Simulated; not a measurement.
# MgO: optics and band edges, part 2 of 3

What do the bands imply for light and for carriers? Levels are solved on a fine mesh after the ground state. Runs: cell and atoms relaxed (PAW); reference run (PAW); unstrained (PAW); all lengths changed by -0.5 % (PAW); all lengths changed by +0.5 % (PAW); z strained by -0.5 %, x and y held (PAW); z strained by +0.5 %, x and y held (PAW); equal xy, yz and zx engineering shears of -0.5 % (PAW); equal xy, yz and zx engineering shears of +0.5 % (PAW); atom 1 moved by (0.010, 0.010, 0.010) Å (PAW); atom 1 moved by (-0.010, -0.010, -0.010) Å (PAW).

DFT r²SCAN. The steps go on from the part before.

## Step 3: Reference run, fine mesh, PAW

The COD entry's cell or inner coordinates are ideal or old and differ from later refinements, so a difference from it is no clean test against experiment.

Input file input.yaml:

```yaml
crystal:
  lattice:
    - [0.0, 2.10216714754, 2.10216714754]
    - [2.10216714754, 0.0, 2.10216714754]
    - [2.10216714754, 2.10216714754, 0.0]
  atoms:
    - { symbol: Mg, position: [0.0, 0.0, 0.0] }
    - { symbol: O, position: [0.5, 0.5, 0.5] }
kpoints:
  mp_grid: { grid: [10, 10, 10] }
scf:
  occupations: { method: fixed }
hamiltonian:
  xc: r2scan
  pseudopotentials: { kind: paw }
output:
  forces: true
  stress: true
  eigenvalues: true
  eigenstates:
    nscf_kmesh: { grid: [16, 16, 16] }
    de_dk: true
    e_range: [-9, 15.68488697454]
  optics:
    e_range: [0, 25]
    de: 0.2
    sigma: 0.15
    bands: { spectra_wanted_up_to: 25 }
    nscf_kmesh: { grid: [16, 16, 16] }
checkpoint:
  write: ck
  write_wavefunctions: false
```

Launch:

```
> dft run input.yaml --threads 1 --pin off --max-ram 3072MiB --backend cpu --events-out ev --progress --plain --runs-dir out
```

The log of the run:

```text
[... 10 set-up lines as earlier in the session ...]
Crystal: 2 atoms, lattice volume = 18.579 Å³
Basis set: ecut = 500 eV, 459 PW (Γ), exchange–correlation on 96×96×96 points (64 copies of the dense FFT grid, shifted against one another)
Bands: 12, of which v1, the nominal top of the filled ones, is band 8 counted from 1 (7 counted from 0)
[... 1 set-up line as earlier in the session ...]
Space group: Fm-3m (ITA 225), of the structure as read, at distance tolerance 2.6e-5 Å
k-points: 47 of 1000
[... 10 set-up lines as earlier in the session ...]
SCF iter   1: F=—  HF=-2498.250902 eV  |F-HF|=—  |Δ(HF+E_count)|=         —  Δρ=9.83e-3  dr2=1.03e-2  dr2_τ=7.15e-2  ethr=1.77e-3  ⟨swp⟩=4.7  Hψ=2985  notcnv=0  defer=80
preconditioner: auto → none  [insulator: Δε(μ)=5.604 eV  Ē_g=20.069 eV  n_scr=8 (ndim 8)  ℏωp=24.4 eV  f_vac=0.000  ε∞_Penn≈2.5]
SCF iter   2: F=—  HF=-2498.334968 eV  |F-HF|=—  |Δ(HF+E_count)|=   8.41e-2  Δρ=4.72e-3  dr2=1.63e-3  dr2_τ=2.33e-4  ethr=6.46e-5  ⟨swp⟩=2.9  Hψ=1475  notcnv=0  defer=92
SCF iter   3: F=—  HF=-2498.335018 eV  |F-HF|=—  |Δ(HF+E_count)|=   5.00e-5  Δρ=9.54e-4  dr2=8.53e-5  dr2_τ=1.43e-5  ethr=1.02e-5  ⟨swp⟩=3.0  Hψ=851  notcnv=0  defer=92
SCF iter   4: F=—  HF=-2498.335013 eV  |F-HF|=—  |Δ(HF+E_count)|=   5.82e-6  Δρ=2.18e-4  dr2=5.68e-6  dr2_τ=8.79e-7  ethr=5.33e-7  ⟨swp⟩=2.0  Hψ=721  notcnv=0  defer=43
SCF iter   5: F=—  HF=-2498.335012 eV  |F-HF|=—  |Δ(HF+E_count)|=   5.13e-7  Δρ=2.83e-5  dr2=7.76e-8  dr2_τ=1.85e-8  ethr=3.55e-8  ⟨swp⟩=2.0  Hψ=737  notcnv=0
SCF iter   6: F=—  HF=-2498.335011 eV  |F-HF|=—  |Δ(HF+E_count)|=   7.09e-7  Δρ=8.52e-6  dr2=2.52e-9  dr2_τ=1.05e-9  ethr=4.85e-10  ⟨swp⟩=2.1  Hψ=836  notcnv=0
SCF iter   7: F=—  HF=-2498.335011 eV  |F-HF|=—  |Δ(HF+E_count)|=   1.59e-9  Δρ=1.55e-6  dr2=4.63e-10  dr2_τ=1.82e-11  ethr=1.57e-11  ⟨swp⟩=2.0  Hψ=852  notcnv=0
SCF iter   8: F=-2498.335011 eV  HF=-2498.335011 eV  |F-HF|=1.36e-12  |Δ(HF+E_count)|=  1.07e-10  Δρ=1.82e-7  dr2=5.48e-12  dr2_τ=1.20e-13  ethr=1.00e-12  ⟨swp⟩=5.3  Hψ=3068  notcnv=0
SCF 1 converged in 8 iterations: F = -2498.335011 eV  dr2 = 5.48e-12
NSCF: frozen V_eff on 145 k-points
Optics k sum: 0 of 145 k-points
[...]
NSCF: frozen V_eff on 145 k-points
output.optics: what the bands over the 23 summed would add to eps1, eps2 and the energy-loss function is held between a lower and an upper bound (6 Lanczos steps). eps1, eps2 and their loss function (loss_summed_bands) are given on every row as the summed bands alone make them. Along an axis, on a row where the two bounds hold the loss function to about 1 % of the greater of itself and 0.5 % of |1/eps|, its cell (loss_completed) is given, with the completed eps1 and eps2 that it is formed of (a cell that is left empty reads nan in the table and null in the record). The two bounds hold it so along every axis on all 126 rows up to 25.000 eV. The run works to bound the rows up to 25.000 eV and no higher ones: a peak of the loss function over that energy may be left empty with no warning. To have the run work for it, set output.optics.bands.spectra_wanted_up_to to a higher energy. perfect_screening_sum, loss_f_sum_n_eff and, beside carriers, perfect_screening_limit are those of loss_summed_bands: over the bounded function the two sums would run over rows that are not all bounded, and lack what the bands left out lay past the top of the energy grid. Bounded is said of the bands left out alone, which are those that the basis at basis.ecutwfc holds: it says nothing of that cutoff, of the k-point mesh, of what the sum inside its cells errs by (eps2_relative_error), of the factors of all_electron_strengths, nor of how far the SCF is converged. The bands left out are taken at the k-points, and what their mean over the points' cells stands off that by is in neither bound: the run's estimate of it, which the test of a row counts in, is 0.04 % of |eps| at the most among the values given; where the mean stood off by over 0.5 % the points' spread read 0.1 to 3 times that
SCF converged after 8 iterations
Free energy (F): -2498.335011 eV
Harris-Foulkes:  -2498.335011 eV  (|F-HF|=1.36e-12)
Internal energy: -2498.335011 eV  (E = F + TS)
E sigma→0 (E₀):  -2498.335011 eV
Fermi energy:    7.786036 eV
--- Per-component energies (eV) ---
  E_band       = -311.230196
  E_kinetic    = 256.748533
  E_local      = -1601.531803  (includes V_loc(G=0)·N_el)
  E_nonlocal   = 142.538096
  E_hartree    = 554.981739
  E_xc         = -103.294052
  E_vxc        = -149.071035  (∫ρ·V_xc dr)
  E_paw        = -455.983817  (= ΣΔE_a)
  E_vpaw       = -79.515513  (= ΣTr[D̂ρ^β])
  E_aug_tail   = 0.001032  (compensation charges beyond the density's cutoff)
  E_vtau       = 9.637003  (kinetic-family band-sum trace: ∫τ·v_τ [+ j·A + Jᵃ·Aᵃ] dr)
  E_ewald      = -1291.736590
  E_core_change = -0.058149  (= ΣΔE_core)
  E_smearing   = -0.000000  (= −TS)
  E_closure    = -0.000000  (closes the sum)
  Σ components = -2498.335011   (vs F -2498.335011, Δ=0.00e0)
--- Forces (eV/Å), atoms counted from 1 ---
  atom   1  Mg    -0.00000000    -0.00000000     0.00000000
  atom   2  O      0.00000000    -0.00000000     0.00000000
  max |Σ_I F_I| component: 2.57e-29 eV/Å
--- Stress (GPa, compression-positive) ---
        0.013259       0.000000      -0.000000
        0.000000       0.013259      -0.000000
        0.000000       0.000000       0.013259
  P = ⅓ Tr σ = 0.0133 GPa (0.133 kbar)
--- Band table (eV; the first three rows and the last of 47) ---
  k-point 0: bands = ["-67.1170", "-32.1957", "-32.1957", "-32.1957", "-10.4451", "7.7860", "7.7860", "7.7860", "13.4709", "24.6428", "24.6428", "24.6428"]
  k-point 1: bands = ["-67.1163", "-32.2042", "-32.1965", "-32.1965", "-10.3364", "7.1584", "7.7159", "7.7159", "14.0836", "23.4063", "24.8979", "24.8979"]
  k-point 2: bands = ["-67.1142", "-32.2263", "-32.1986", "-32.1986", "-10.0386", "5.8406", "7.5382", "7.5382", "15.2953", "21.9060", "25.4320", "25.4320"]
  k-point 46: bands = ["-67.1060", "-32.2530", "-32.2394", "-32.2265", "-8.8748", "4.4403", "5.2475", "6.0422", "19.8277", "20.9121", "21.1261", "24.9982"]
--- Fermi surface from the table of eigenstates not read: on its mesh, or on one of the eight of every second point, the electrons fill whole bands (an insulator's do; a metal wants a denser output.eigenstates.nscf_kmesh) ---
```

Wall time 21 s (1 thread of Intel Xeon 6975P-C (Granite Rapids), shared host); peak memory 0.87 GiB.

Dielectric function (mesh 16×16×16, lines of 0.15 eV; smoothed further over energy, so single values depart from the program's file; independent particles, no excitons); n, R and the loss function are for light polarised along x:

| E (eV) | Re εxx | Im εxx | n | R | loss |
| --- | --- | --- | --- | --- | --- |
| 1.0 | 2.98 | 0.00 | 1.73 | 0.071 | 0.000 |
| 2.0 | 3.02 | 0.00 | 1.74 | 0.073 | 0.000 |
| 3.0 | 3.10 | 0.00 | 1.76 | 0.076 | 0.000 |
| 4.0 | 3.24 | 0.00 | 1.80 | 0.082 | 0.000 |
| 5.0 | 3.49 | 0.00 | 1.87 | 0.092 | 0.000 |
| 6.0 | 4.01 | 0.44 | 2.01 | 0.113 | 0.027 |
| 7.0 | 3.95 | 0.82 | 2.00 | 0.115 | 0.051 |
| 8.0 | 4.08 | 1.09 | 2.04 | 0.123 | 0.061 |
| 9.0 | 4.54 | 1.60 | 2.16 | 0.147 | 0.069 |
| 10.0 | 3.48 | 3.12 | 2.02 | 0.168 | 0.143 |
| 11.0 | 3.26 | 2.58 | 1.93 | 0.145 | 0.149 |
| 12.0 | 2.86 | 5.38 | 2.12 | 0.253 | 0.145 |
| 13.0 | 0.69 | 3.14 | 1.40 | 0.202 | 0.304 |
| 14.0 | 0.90 | 2.67 | 1.36 | 0.167 | 0.337 |
| 15.0 | 1.67 | 1.62 | 1.41 | 0.081 | 0.299 |
| 16.0 | 1.47 | 2.73 | 1.51 | 0.151 | 0.284 |
| 17.0 | 0.24 | 2.95 | 1.27 | 0.221 | 0.336 |
| 18.0 | -0.32 | 2.59 | 1.07 | 0.256 | 0.381 |
| 19.0 | -0.02 | 2.12 | 1.02 | 0.207 | 0.473 |
| 20.0 | -0.93 | 1.13 | 0.51 | 0.410 | 0.527 |
| 21.0 | -0.26 | 0.66 | 0.48 | 0.287 | 1.300 |
| 22.0 | 0.25 | 0.83 | 0.75 | 0.111 | 1.105 |
| 23.0 | -0.06 | 0.56 | 0.50 | 0.218 | 1.756 |
| 24.0 | 0.12 | 0.45 | 0.54 | 0.150 | 2.072 |
| 25.0 | 0.25 | 0.34 | 0.58 | 0.103 | 1.930 |

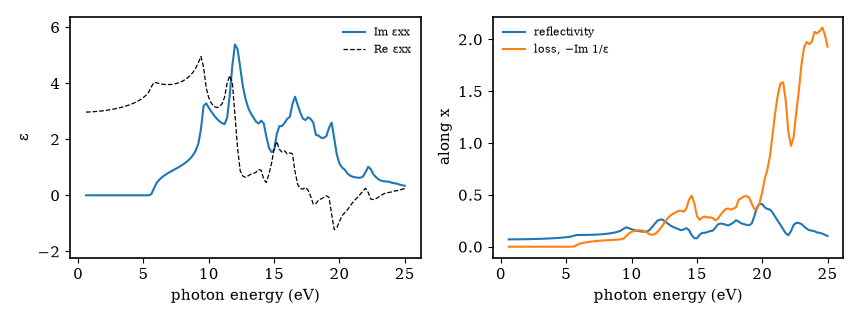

Dielectric function, reflectivity and loss function (mesh 16×16×16, lines of 0.15 eV).

On the fine mesh the gap is 5.685 eV and the least direct gap 5.685 eV.

## Step 4: Reference run, band extrema, PAW

Input file input.yaml:

```yaml
crystal:
  lattice:
    - [0.0, 2.10216714754, 2.10216714754]
    - [2.10216714754, 0.0, 2.10216714754]
    - [2.10216714754, 2.10216714754, 0.0]
  atoms:
    - { symbol: Mg, position: [0.0, 0.0, 0.0] }
    - { symbol: O, position: [0.5, 0.5, 0.5] }
kpoints:
  mp_grid: { grid: [10, 10, 10] }
scf:
  occupations: { method: fixed }
hamiltonian:
  xc: r2scan
  pseudopotentials: { kind: paw }
output:
  eigenstates:
    kpoints:
      - [0.0, 0.0, 0.0]
      - [0.0, 0.001672851, 0.001672851]
      - [0.0, 0.003345703, 0.003345703]
      - [0.0, 0.006691406, 0.006691406]
      - [0.001672851, 0.0, 0.001672851]
      - [0.003345703, 0.0, 0.003345703]
      - [0.006691406, 0.0, 0.006691406]
      - [0.001672851, 0.001672851, 0.0]
      - [0.003345703, 0.003345703, 0.0]
      - [0.006691406, 0.006691406, 0.0]
      - [0.001182885, 0.001182885, 0.002365769]
      - [0.002365769, 0.002365769, 0.004731538]
      - [0.004731538, 0.004731538, 0.009463077]
      - [0.001931642, 0.001931642, 0.001931642]
      - [0.003863285, 0.003863285, 0.003863285]
      - [0.00772657, 0.00772657, 0.00772657]
      - [-0.000682939, -0.000682939, 0.001365878]
      - [-0.001365878, -0.001365878, 0.002731755]
      - [-0.002731755, -0.002731755, 0.00546351]
      - [0.0, 0.0, 0.0]
      - [0.0, 0.001672851, 0.001672851]
      - [0.0, 0.003345703, 0.003345703]
      - [0.0, 0.006691406, 0.006691406]
      - [0.001672851, 0.0, 0.001672851]
      - [0.003345703, 0.0, 0.003345703]
      - [0.006691406, 0.0, 0.006691406]
      - [0.001672851, 0.001672851, 0.0]
      - [0.003345703, 0.003345703, 0.0]
      - [0.006691406, 0.006691406, 0.0]
      - [0.001182885, 0.001182885, 0.002365769]
      - [0.002365769, 0.002365769, 0.004731538]
      - [0.004731538, 0.004731538, 0.009463077]
      - [0.001931642, 0.001931642, 0.001931642]
      - [0.003863285, 0.003863285, 0.003863285]
      - [0.00772657, 0.00772657, 0.00772657]
      - [-0.000682939, -0.000682939, 0.001365878]
      - [-0.001365878, -0.001365878, 0.002731755]
      - [-0.002731755, -0.002731755, 0.00546351]
    de_dk: true
    e_range: [-3, 8.684888406553]
checkpoint:
  read: ck
```

Launch:

```
> dft run input.yaml --threads 1 --pin off --max-ram 3072MiB --backend cpu --events-out ev --progress --plain --runs-dir out
```

The log of the run:

```text
[... 10 set-up lines as earlier in the session ...]
Crystal: 2 atoms, lattice volume = 18.579 Å³
Basis set: ecut = 500 eV, 459 PW (Γ), exchange–correlation on 96×96×96 points (64 copies of the dense FFT grid, shifted against one another)
Bands: 12, of which v1, the nominal top of the filled ones, is band 8 counted from 1 (7 counted from 0)
[... 2 set-up lines as earlier in the session ...]
k-points: 47 of 1000
[... 7 set-up lines as earlier in the session ...]
Initial density: read from a saved state, or passed on in memory by an earlier SCF of this step, an earlier step, the calling program or the single point that the run made first
Stability of the state it starts from, as read at its close in the unpolarized treatment: not read negative (Ritz values of 1 − χ₀K, real part plus size of imaginary part, from 0.92 to 1.1, by its mixing steps under the symmetry group of the SCF that read it)
[... 2 set-up lines as earlier in the session ...]
iter 1 solved again at ethr=6.16e-9 eV; its pass at ethr=3.10e-3 eV (dr2=9.86e-7 eV) is discarded
SCF iter   1: F=—  HF=-2498.335011 eV  |F-HF|=—  |Δ(HF+E_count)|=         —  Δρ=1.81e-7  dr2=4.77e-12  dr2_τ=2.85e-13  ethr=6.16e-9  ⟨swp⟩=3.6  Hψ=4666  notcnv=0  defer=89
eigensolver tolerance schedule: the retry pair's looser diagonalisation over-reported the residual by 206463.58 of it (diagonalisation noise at 0.70 of the residual, at the tolerance the schedule requests for it); recorded, not acted on — ethr = c·dr2/N_el stays at c = 1.0e-1
preconditioner: auto → none  [insulator: Δε(μ)=5.685 eV  Ē_g=19.962 eV  n_scr=8 (ndim 8)  ℏωp=24.4 eV  f_vac=0.000  ε∞_Penn≈2.5]
SCF iter   2: F=-2498.335011 eV  HF=-2498.335011 eV  |F-HF|=4.55e-13  |Δ(HF+E_count)|=  2.27e-10  Δρ=1.13e-7  dr2=7.60e-13  dr2_τ=2.35e-13  ethr=1.00e-12  ⟨swp⟩=7.3  Hψ=2394  notcnv=0
SCF 1 converged in 2 iterations: F = -2498.335011 eV  dr2 = 7.60e-13
NSCF: frozen V_eff on 38 k-points
SCF converged after 2 iterations
Free energy (F): -2498.335011 eV
Harris-Foulkes:  -2498.335011 eV  (|F-HF|=4.55e-13)
Internal energy: -2498.335011 eV  (E = F + TS)
E sigma→0 (E₀):  -2498.335011 eV
Fermi energy:    7.786033 eV
--- Per-component energies (eV) ---
  E_band       = -311.230200
  E_kinetic    = 256.748548
  E_local      = -1601.531834  (includes V_loc(G=0)·N_el)
  E_nonlocal   = 142.538103
  E_hartree    = 554.981757
  E_xc         = -103.294054
  E_vxc        = -149.071039  (∫ρ·V_xc dr)
  E_paw        = -455.983824  (= ΣΔE_a)
  E_vpaw       = -79.515513  (= ΣTr[D̂ρ^β])
  E_aug_tail   = 0.001032  (compensation charges beyond the density's cutoff)
  E_vtau       = 9.637003  (kinetic-family band-sum trace: ∫τ·v_τ [+ j·A + Jᵃ·Aᵃ] dr)
  E_ewald      = -1291.736590
  E_core_change = -0.058149  (= ΣΔE_core)
  E_smearing   = -0.000000  (= −TS)
  E_closure    = 0.000000  (closes the sum)
  Σ components = -2498.335011   (vs F -2498.335011, Δ=0.00e0)
--- Band table (eV; the first three rows and the last of 47) ---
  k-point 0: bands = ["-67.1170", "-32.1957", "-32.1957", "-32.1957", "-10.4451", "7.7860", "7.7860", "7.7860", "13.4709", "24.6428", "24.6428", "24.6428"]
  k-point 1: bands = ["-67.1162", "-32.2042", "-32.1965", "-32.1965", "-10.3364", "7.1584", "7.7159", "7.7159", "14.0836", "23.4063", "24.8979", "24.8979"]
  k-point 2: bands = ["-67.1142", "-32.2263", "-32.1986", "-32.1986", "-10.0386", "5.8406", "7.5382", "7.5382", "15.2953", "21.9060", "25.4320", "25.4320"]
  k-point 46: bands = ["-67.1060", "-32.2530", "-32.2394", "-32.2265", "-8.8748", "4.4403", "5.2475", "6.0422", "19.8277", "20.9121", "21.1261", "24.9982"]
```

Wall time 1.6 s (1 thread of Intel Xeon 6975P-C (Granite Rapids), shared host); peak memory 0.42 GiB.

Band extrema and masses (electron masses, negative for holes; branches count from the edge):

| side | k | valleys | level (eV) | direction | branch | mass |
| --- | --- | --- | --- | --- | --- | --- |
| conduction | Γ | 1 | 5.685 | 100 | 1 | 0.364 |
| conduction | Γ | 1 | 5.685 | 010 | 1 | 0.364 |
| conduction | Γ | 1 | 5.685 | 001 | 1 | 0.364 |
| conduction | Γ | 1 | 5.685 | 110 | 1 | 0.364 |
| conduction | Γ | 1 | 5.685 | 111 | 1 | 0.364 |
| valence | Γ | 1 | 0.000 | 100 | 1 | -2.073 |
| valence | Γ | 1 | 0.000 | 100 | 2 | -2.073 |
| valence | Γ | 1 | 0.000 | 100 | 3 | -0.418 |
| valence | Γ | 1 | 0.000 | 010 | 1 | -2.073 |
| valence | Γ | 1 | 0.000 | 010 | 2 | -2.073 |
| valence | Γ | 1 | 0.000 | 010 | 3 | -0.418 |
| valence | Γ | 1 | 0.000 | 001 | 1 | -2.073 |
| valence | Γ | 1 | 0.000 | 001 | 2 | -2.073 |
| valence | Γ | 1 | 0.000 | 001 | 3 | -0.418 |
| valence | Γ | 1 | 0.000 | 110 | 1 | -5.313 |
| valence | Γ | 1 | 0.000 | 110 | 2 | -2.073 |
| valence | Γ | 1 | 0.000 | 110 | 3 | -0.372 |
| valence | Γ | 1 | 0.000 | 111 | 1 | -3.494 |
| valence | Γ | 1 | 0.000 | 111 | 2 | -3.494 |
| valence | Γ | 1 | 0.000 | 111 | 3 | -0.359 |

## Step 5: Unstrained, PAW

Input file input.yaml:

```yaml
crystal:
  lattice:
    - [0.0, 2.10216714754, 2.10216714754]
    - [2.10216714754, 0.0, 2.10216714754]
    - [2.10216714754, 2.10216714754, 0.0]
  atoms:
    - { symbol: Mg, position: [0.0, 0.0, 0.0] }
    - { symbol: O, position: [0.5, 0.5, 0.5] }
kpoints:
  mp_grid: { grid: [10, 10, 10] }
scf:
  occupations: { method: fixed }
  convergence: { dr2_threshold: 1.0e-10 }
hamiltonian:
  xc: r2scan
  pseudopotentials: { kind: paw }
output:
  forces: true
  stress: true
  eigenstates:
    kpoints:
      - [0.0, 0.0, 0.0]
      - [-0.5, 0.0, -0.5]
      - [0.0, -0.5, -0.5]
      - [-0.5, -0.5, 0.0]
      - [-0.5, 0.0, 0.0]
      - [0.0, -0.5, 0.0]
      - [0.0, 0.0, -0.5]
      - [-0.5, -0.5, -0.5]
  eigenvalues: true
```

Launch:

```
> dft run input.yaml --threads 1 --pin off --max-ram 3072MiB --backend cpu --events-out ev --progress --plain --runs-dir out
```

The log of the run (excerpt; [...] marks lines left out):

```text
[...]
[... 4 set-up lines as earlier in the session ...]
[...]
Crystal: 2 atoms, lattice volume = 18.579 Å³
Basis set: ecut = 500 eV, 459 PW (Γ), exchange–correlation on 96×96×96 points (64 copies of the dense FFT grid, shifted against one another)
[...]
  atom   2  O      0.00000000    -0.00000000    -0.00000000
[...]
--- Stress (GPa, compression-positive) ---
        0.013259       0.000000      -0.000000
       -0.000000       0.013259       0.000000
        0.000000       0.000000       0.013259
  P = ⅓ Tr σ = 0.0133 GPa (0.133 kbar)
--- Band table (eV; the first three rows and the last of 47) ---
  k-point 0: bands = ["-67.1170", "-32.1957", "-32.1957", "-32.1957", "-10.4451", "7.7860", "7.7860", "7.7860", "13.4709", "24.6428", "24.6428", "24.6428"]
[...]
```

Wall time 1.9 s (1 thread of Intel Xeon 6975P-C (Granite Rapids), shared host); peak memory 0.45 GiB.

Gap on the 10×10×10 mesh: 5.6849 eV.

## Step 6: All lengths changed by -0.5 %, PAW

input.yaml: that of step 5 with these lines changed.

```diff
@@ -2,5 +2,5 @@
   lattice:
-    - [0.0, 2.10216714754, 2.10216714754]
-    - [2.10216714754, 0.0, 2.10216714754]
-    - [2.10216714754, 2.10216714754, 0.0]
+    - [0.0, 2.0916563118, 2.0916563118]
+    - [2.0916563118, 0.0, 2.0916563118]
+    - [2.0916563118, 2.0916563118, 0.0]
   atoms:
```

Launch:

```
> dft run input.yaml --threads 1 --pin off --max-ram 3072MiB --backend cpu --events-out ev --progress --plain --runs-dir out
```

The log of the run (excerpt; [...] marks lines left out):

```text
[...]
[... 4 set-up lines as earlier in the session ...]
[...]
Crystal: 2 atoms, lattice volume = 18.302 Å³
Basis set: ecut = 500 eV, 459 PW (Γ), exchange–correlation on 96×96×96 points (64 copies of the dense FFT grid, shifted against one another)
[...]
  atom   2  O      0.00000000    -0.00000000     0.00000000
[...]
--- Stress (GPa, compression-positive) ---
        2.600197       0.000000      -0.000000
        0.000000       2.600197      -0.000000
        0.000000      -0.000000       2.600197
  P = ⅓ Tr σ = 2.6002 GPa (26.002 kbar)
--- Band table (eV; the first three rows and the last of 47) ---
  k-point 0: bands = ["-66.8746", "-31.9520", "-31.9520", "-31.9520", "-10.3363", "7.9729", "7.9729", "7.9729", "13.8124", "24.9177", "24.9177", "24.9177"]
[...]
```

It took 1.9 s on 1 thread of Intel Xeon 6975P-C (Granite Rapids), shared host; peak memory 0.44 GiB.

Gap on the 10×10×10 mesh: 5.8395 eV.

## Step 7: All lengths changed by +0.5 %, PAW

input.yaml: that of step 6 with these lines changed.

```diff
@@ -2,5 +2,5 @@
   lattice:
-    - [0.0, 2.0916563118, 2.0916563118]
-    - [2.0916563118, 0.0, 2.0916563118]
-    - [2.0916563118, 2.0916563118, 0.0]
+    - [0.0, 2.11267798328, 2.11267798328]
+    - [2.11267798328, 0.0, 2.11267798328]
+    - [2.11267798328, 2.11267798328, 0.0]
   atoms:
```

Launch:

```
> dft run input.yaml --threads 1 --pin off --max-ram 3072MiB --backend cpu --events-out ev --progress --plain --runs-dir out
```

The log of the run (excerpt; [...] marks lines left out):

```text
[...]
[... 4 set-up lines as earlier in the session ...]
[...]
Crystal: 2 atoms, lattice volume = 18.859 Å³
Basis set: ecut = 500 eV, 531 PW (Γ), exchange–correlation on 96×96×96 points (64 copies of the dense FFT grid, shifted against one another)
[...]
  atom   2  O      0.00000000    -0.00000000    -0.00000000
[...]
--- Stress (GPa, compression-positive) ---
       -2.406973      -0.000000       0.000000
        0.000000      -2.406973       0.000000
       -0.000000      -0.000000      -2.406973
  P = ⅓ Tr σ = -2.4070 GPa (-24.070 kbar)
--- Band table (eV; the first three rows and the last of 47) ---
  k-point 0: bands = ["-67.3562", "-32.4361", "-32.4361", "-32.4361", "-10.5519", "7.6030", "7.6030", "7.6030", "13.1365", "24.3717", "24.3717", "24.3717"]
[...]
```

Run time: 1.9 s. Hardware: 1 thread of Intel Xeon 6975P-C (Granite Rapids), shared host; peak memory 0.45 GiB.

Gap on the 10×10×10 mesh: 5.5335 eV.

## Step 8: Z strained by -0.5 %, x and y held, PAW

input.yaml: that of step 7 with these lines changed.

```diff
@@ -2,5 +2,5 @@
   lattice:
-    - [0.0, 2.11267798328, 2.11267798328]
-    - [2.11267798328, 0.0, 2.11267798328]
-    - [2.11267798328, 2.11267798328, 0.0]
+    - [0.0, 2.10216714754, 2.0916563118]
+    - [2.10216714754, 0.0, 2.0916563118]
+    - [2.10216714754, 2.10216714754, 0.0]
   atoms:
```

Launch:

```
> dft run input.yaml --threads 1 --pin off --max-ram 3072MiB --backend cpu --events-out ev --progress --plain --runs-dir out
```

The log of the run (excerpt; [...] marks lines left out):

```text
[...]
[... 4 set-up lines as earlier in the session ...]
[...]
Crystal: 2 atoms, lattice volume = 18.487 Å³
Basis set: ecut = 500 eV, 459 PW (Γ), exchange–correlation on 96×96×96 points (64 copies of the dense FFT grid, shifted against one another)
[...]
  atom   2  O      0.00000000     0.00000000    -0.00000000
[...]
--- Stress (GPa, compression-positive) ---
        0.492382       0.000000       0.000000
        0.000000       0.492382       0.000000
        0.000000       0.000000       1.617894
  P = ⅓ Tr σ = 0.8676 GPa (8.676 kbar)
--- Band table (eV; the first three rows and the last of 102) ---
  k-point 0: bands = ["-67.0363", "-32.1157", "-32.1157", "-32.1124", "-10.4091", "7.8407", "7.8515", "7.8515", "13.5838", "24.7164", "24.7164", "24.7705"]
[...]
```

Run time: 2.9 s. Hardware: 1 thread of Intel Xeon 6975P-C (Granite Rapids), shared host; peak memory 0.48 GiB.

Gap on the 10×10×10 mesh: 5.7323 eV.

[end of part 2 of 3]
